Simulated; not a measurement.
The system is Eu2CN2Cl2, space group C2/m.

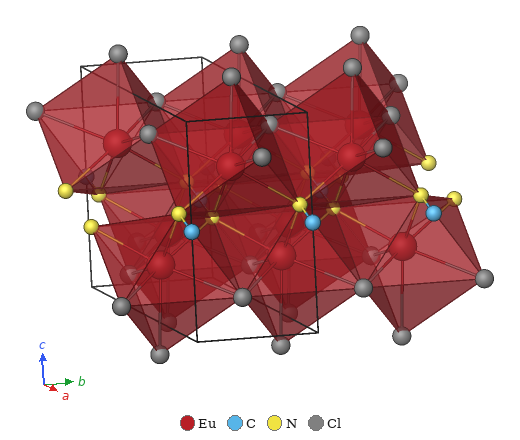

The structure (europium red, carbon blue, nitrogen yellow, chlorine grey). 1×2×1 conventional cells are drawn. Some periodic images of atoms are drawn too.

The structure is monoclinic, space group C2/m (No. 12). The conventional cell has a = 9.620 Å, b = 4.230 Å, c = 7.222 Å, α = 90.00°, β = 98.00°, γ = 90.00°. Nearest to Eu lie 3 N at 2.60 to 2.62 Å and 4 Cl at 2.99 to 3.00 Å and 3 C at 3.28 to 3.33 Å. C has 2 N at 1.23 Å and 6 Eu at 3.28 to 3.33 Å nearest. N has 1 C at 1.23 Å and 3 Eu at 2.60 to 2.62 Å nearest. Nearest to Cl lie 4 Eu at 2.99 to 3.00 Å. Farther neighbours and most contacts between anions are not listed.

```
Eu C N Cl
1.0
     4.81000   -2.11495    0.00000
     4.81000    2.11495    0.00000
    -1.00541    0.00000    7.15208
Eu C N Cl
2 1 2 2
Direct
  0.31846 0.31846 0.73039
  0.68154 0.68154 0.26961
  0.00000 0.00000 0.50000
  0.11630 0.11630 0.44730
  0.88370 0.88370 0.55270
  0.37050 0.37050 0.14960
  0.62950 0.62950 0.85040
```

Method: LDA with U = 7.8 eV on Eu f; plane-wave spin-polarised DFT, collinear, default PAW files, self-consistent single point. Run with cutoff 420 eV, 8×8×4 k-mesh, Fermi-Dirac occupations, smearing width 0.1 eV, search for lower states off, initial order ferro ++, supercell matrix ([1, 0, 0], [0, 1, 0], [0, 0, 1]), start orbitals atoms, PAW set soft 2, starting moments 7 7 0 0 0 0 0 μB. The run is spin-polarised. Functional: LDA with U = 7.8 eV on Eu f. The cell is a database entry; whether it is the phase that this substance takes at low temperature was not checked, so the results belong to this structure alone. The program's own search for lower states was off in the run that this rests on. The 4f shell is half filled, so it carries no orbital moment to first order.

Give the site moment at this level of theory.

By Hund's rule a half-filled 4f shell holds seven parallel spins, so Eu carries about 7 μB. The site moments add up to 13.52 μB, near the cell's 14.00 μB; the rest lies between the atoms. Symmetry leaves 4 kinds of site among the 7 atoms, and equivalent atoms carry values of equal size. Of the site moment by atom, the largest in size is 6.79 μB, on Eu1.

Site moment by atom:

| atom | site moment (μB) |
| --- | --- |
| Eu1 | 6.79 |
| Eu2 | 6.79 |
| C3 | 0.00 |
| N4 | -0.02 |
| N5 | -0.02 |
| Cl6 | -0.02 |
| Cl7 | -0.02 |

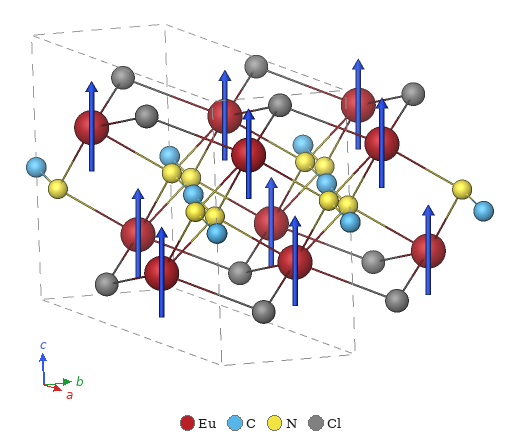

Site moment as arrows, the longest 6.79 μB. Up and down stand for the sign. Arrows give size and sign along the axis of quantisation, drawn up and down the page. 1×2×1 conventional cells are drawn.

The run (SCF, LDA+U, spin-polarised, Eu2CN2Cl2, 7 atoms, k-mesh 8×8×4, cutoff 420 eV) took 28 s on 4 threads of Arm Neoverse V2, shared host.

[Logs and program files are shortened in this print: banners, set-up blocks, solver, clock and traceback lines can be left out without a mark of their own.]

[Logs are printed without paths, hosts, clocks, repeated set-up lines and the standing remarks that a program may print on its own settings, such as how far it seeks lower states.]

[Hosts, paths, dates, database ids (printed as entryN), source tags and the programs' standing remarks are cut or masked in the printed files.]

[Where a cell is said to come from a database of computed structures, the database is the Materials Project.]
